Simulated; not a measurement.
**Single-point calculation, with input and output: AlAs**

AlAs (2 atoms in the cell), computed with DFT PBE, scalar-relativistic, plane waves, PAW, no spin polarisation.

The structure derives from an entry of the Crystallography Open Database. It belongs to a series of runs on one base structure; here: band edges of the strained film's bulk. Figures and captions count atoms from 1; the log counts them from 0 in places.

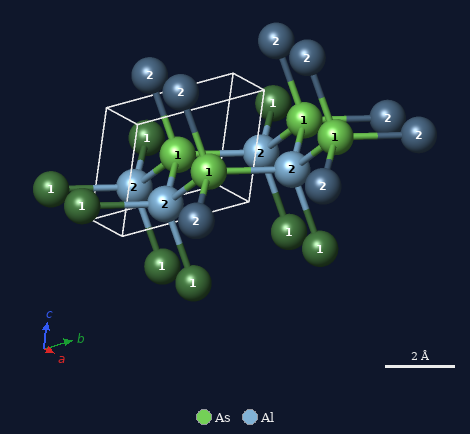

Fig. 1: The structure as given in the input (ball-and-stick view of the reduced cell, repeated 2 × 2 × 1, seen slightly off an axis; neighbours outside the cell are drawn fainter; atoms are numbered from 1 in the order of the input). An atom can appear more than once, as a periodic image. Near neighbours in the periodic cell (some may lie outside the picture): As has 4 Al at 2.48 to 2.49 Å; Al has 4 As at 2.48 to 2.49 Å.

Input file:
```yaml
crystal:
  lattice:
    - [4.0736913408, 0.0, 1.83358e-05]
    - [-2.0368456704, 3.5279201883, 0.0]
    - [2.0368604509, 1.1759819296, 3.2977765501]
  atoms:
    - { symbol: As, position: [0.0008017396, 0.5004008698, 0.4987974266] }
    - { symbol: Al, position: [0.4991982604, 0.2495991302, 0.2512025734] }
basis:
  ecutwfc: 420
kpoints:
  mp_grid: { grid: [9, 9, 11] }
  band_path: { path: [VBM, CBM], npoints: 2 }
hamiltonian:
  xc: pbe
scf:
  occupations: { method: gaussian, width: 0.1 }
output:
  forces: true
  stress: true
  eigenvalues: true
```

Machine: 1 thread of Oxide Virtual Turin-like (Zen 5), 32 GiB of memory available, shared host.

Launch command:
```bash
dft run input.yaml --threads 1 --pin off --max-ram 2560MiB --backend cpu --events-out ev --progress --plain --runs-dir out
```

What the program printed:
```
Warning: 4 symmetry operations that the atoms keep within the bar at which the run's group was sought (crystal.symmetry.tolerance 1.0e-5, or twice it) were not taken beside the 2 unitary ones that the detection took (of a slab, those that keep its plane). If the more symmetric cell is meant, write the vectors of crystal.lattice to more decimals, or, with the positions in fractional coordinates, give it by lengths and angles (which lays the cell in the standard orientation, to which the deck's other Cartesian keys then refer), with the lengths that are meant to be equal typed equal, the angles likewise, and each angle that the symmetry fixes typed at its exact value (of a frozen-density pass: in the run whose state it reads). The detection then takes those 4 too, where the atoms keep them as a group. The lattice (crystal.lattice as typed, or as saved on a frozen-density pass laid at its state's geometry) misses each of them by more than the tolerance, the farthest off changing a squared length by the fraction 1.8e-5. The run does not impose them: its cell is that one, or, where this deck is also told that its lattice was moved onto its group, that cell laid onto the operations that were taken. If the cell is strained on purpose, what lies past the tolerance is rightly left out.
Engine: dft, x86_64-unknown-linux-gnu
Pseudopotentials: kind: paw
Pseudopotential: As, paw, valence charge 15, recommended cutoff 420 eV (normal), As.paw
Pseudopotential: Al, paw, valence charge 3, recommended cutoff 420 eV (normal), Al.paw
Functional definition: PBE
  parameter kappa = 0.804
  parameter beta = 0.06672455060314922
  exchange = pbe_x(kappa = kappa, mu = beta*pi^2/3)
  correlation = pbe_c(beta = beta)
Crystal: 2 atoms, lattice volume = 47.394 Å³
Basis set: ecut = 420 eV, 941 PW (Γ), exchange–correlation on 60×60×60 points (8 copies of the dense FFT grid, shifted against one another)
Bands: 13, of which v1, the nominal top of the filled ones, is band 9 counted from 1 (8 counted from 0)
Symmetry: 2 space group operations
k-points: 250 of 891 (time reversal used)
Non-local potential: As, projectors of the file, l = 0: 2, l = 1: 2, l = 2: 3, l = 3: 1
Non-local potential: Al, projectors of the file, l = 0: 2, l = 1: 2, l = 2: 1
PAW form: soft (Blöchl's): semilocal exchange-correlation on the pseudo side does not see the compensation charge
PAW one-centre angular grid: As, 590 points (default); XC on 64 Gauss nodes
PAW one-centre angular grid: Al, 110 points (default); XC on 64 Gauss nodes
Initial density: superposition of atomic densities (neutral atoms: chi_scale 0, normalization atom), corrected by the library's trained network
Initial wavefunctions: pseudopotential atomic-orbital guess
Functional: x = pbe(κ = 0.804, μ = 0.2195149727645171), c = pbe(β = 0.06672455060314922)
SCF iter   1: F=—  HF=-5394.615309 eV  |F-HF|=—  |Δ(HF+E_count)|=         —  Δρ=1.85e-3  dr2=3.08e-3  ethr=1.77e-3  ⟨swp⟩=5.1  Hψ=19199  notcnv=0
preconditioner: auto → none  [insulator: Δε(μ)=1.498 eV  Ē_g=9.673 eV  σ=0.100 eV  W_gap=1.00  n_scr=14 (ndim 8)  ℏωp=15.3 eV  f_vac=0.010  D(μ)=0.00/eV (n_scr^D=0)  ε∞_Penn≈3.5]
SCF iter   2: F=—  HF=-5394.614258 eV  |F-HF|=—  |Δ(HF+E_count)|=   1.05e-3  Δρ=5.58e-4  dr2=1.51e-4  ethr=1.71e-5  ⟨swp⟩=1.8  Hψ=5774  notcnv=0
SCF iter   3: F=—  HF=-5394.614300 eV  |F-HF|=—  |Δ(HF+E_count)|=   4.19e-5  Δρ=2.25e-4  dr2=1.97e-5  ethr=8.38e-7  ⟨swp⟩=1.8  Hψ=3820  notcnv=0
SCF iter   4: F=—  HF=-5394.614305 eV  |F-HF|=—  |Δ(HF+E_count)|=   5.15e-6  Δρ=3.36e-5  dr2=3.09e-7  ethr=1.10e-7  ⟨swp⟩=2.0  Hψ=4249  notcnv=0
iter 5 did not close the SCF: its close was put off for the readings that it lacked (scf_convergence_deferred on its scf_iter line)
SCF iter   5: F=-5394.614305 eV  HF=-5394.614305 eV  |F-HF|=3.16e-8  |Δ(HF+E_count)|=   3.30e-7  Δρ=6.35e-6  dr2=1.71e-8  ethr=1.71e-9  ⟨swp⟩=2.0  Hψ=5500  notcnv=0
SCF iter   6: F=-5394.614305 eV  HF=-5394.614305 eV  |F-HF|=1.09e-9  |Δ(HF+E_count)|=   4.73e-9  Δρ=1.39e-6  dr2=5.51e-10  ethr=9.47e-11  ⟨swp⟩=2.0  Hψ=10732  notcnv=0
SCF 1 converged in 6 iterations: F = -5394.614305 eV  dr2 = 5.51e-10
  greatest PAW one-centre occupation: 0.999 electrons in one spin orbital (limit 2), on the As atom at site 0 (counted from 0), in its partial waves of l = 2
NSCF: frozen V_eff on 68 k-points
NSCF: frozen V_eff on 68 k-points
NSCF: frozen V_eff on 68 k-points
NSCF: frozen V_eff on 68 k-points
NSCF: frozen V_eff on 68 k-points
NSCF: frozen V_eff on 42 k-points
NSCF: frozen V_eff on 34 k-points
NSCF: frozen V_eff on 17 k-points
NSCF: frozen V_eff on 17 k-points
NSCF: frozen V_eff on 17 k-points
NSCF: frozen V_eff on 17 k-points
NSCF: frozen V_eff on 5 k-points
NSCF: frozen V_eff on 3 k-points
SCF converged after 6 iterations
Free energy (F): -5394.614305 eV
Harris-Foulkes:  -5394.614305 eV  (|F-HF|=1.09e-9)
Internal energy: -5394.614305 eV  (E = F + TS)
E sigma→0 (E₀):  -5394.614305 eV
Fermi energy:    6.694922 eV
--- Per-component energies (eV) ---
  E_band       = -274.050020
  E_kinetic    = 125.537181
  E_local      = -2147.509385  (includes V_loc(G=0)·N_el)
  E_nonlocal   = -660.067124
  E_hartree    = 1144.063876
  E_xc         = -118.527965
  E_vxc        = -107.688555  (∫ρ·V_xc dr)
  E_paw        = -2303.032876  (= ΣΔE_a)
  E_vpaw       = 227.550014  (= ΣTr[D̂ρ^β])
  E_aug_tail   = 0.000006  (compensation charges beyond the density's cutoff)
  E_ewald      = -1435.078018
  E_smearing   = -0.000000  (= −TS)
  E_closure    = -0.000000  (closes the sum)
  Σ components = -5394.614305   (vs F -5394.614305, Δ=0.00e0)
--- Forces (eV/Å), atoms counted from 1 ---
  atom   1  As    -0.00000383    -0.00000221     0.00007808
  atom   2  Al     0.00000384     0.00000222    -0.00007835
  max |Σ_I F_I| component: 2.73e-7 eV/Å
--- Stress (GPa, compression-positive) ---
       -0.843467      -0.000165       0.000029
       -0.000165      -0.843276       0.000017
        0.000023       0.000013       0.015056
  P = ⅓ Tr σ = -0.5572 GPa (-5.572 kbar)
--- Band table (eV; the first three rows and the last of 250) ---
  k-point 0: bands = ["-28.4800", "-28.4800", "-28.4787", "-28.4704", "-28.4704", "-5.7296", "5.8721", "5.8721", "5.9364", "7.6005", "10.0902", "10.0902", "10.1858"]
  k-point 1: bands = ["-28.4800", "-28.4800", "-28.4787", "-28.4704", "-28.4704", "-5.6516", "5.0335", "5.7841", "5.7841", "8.1994", "10.2478", "10.2479", "10.3149"]
  k-point 2: bands = ["-28.4798", "-28.4798", "-28.4786", "-28.4703", "-28.4703", "-5.4266", "3.6344", "5.5765", "5.5766", "8.4306", "10.5688", "10.5688", "11.1572"]
  k-point 249: bands = ["-28.4797", "-28.4792", "-28.4780", "-28.4704", "-28.4702", "-4.3611", "0.6062", "4.3727", "4.9952", "8.5836", "10.3613", "10.9454", "13.8927"]
```

Key numbers:

- outcome: converged
- space group (tolerance 0.01 Å): R3m (160)
- electrons treated: 18
- free energy: −5394.6143 eV
- Fermi energy: 6.695 eV
- gap on the k-point mesh: 1.53 eV
- gap on the band path: 1.47 eV
- pressure: −0.56 GPa
- largest force (length of the vector): under 0.001 eV/Å
- wall time: 18 s
- peak memory: 0.5 GiB

Notes:

The program warns: near-symmetries of the structure were not used.
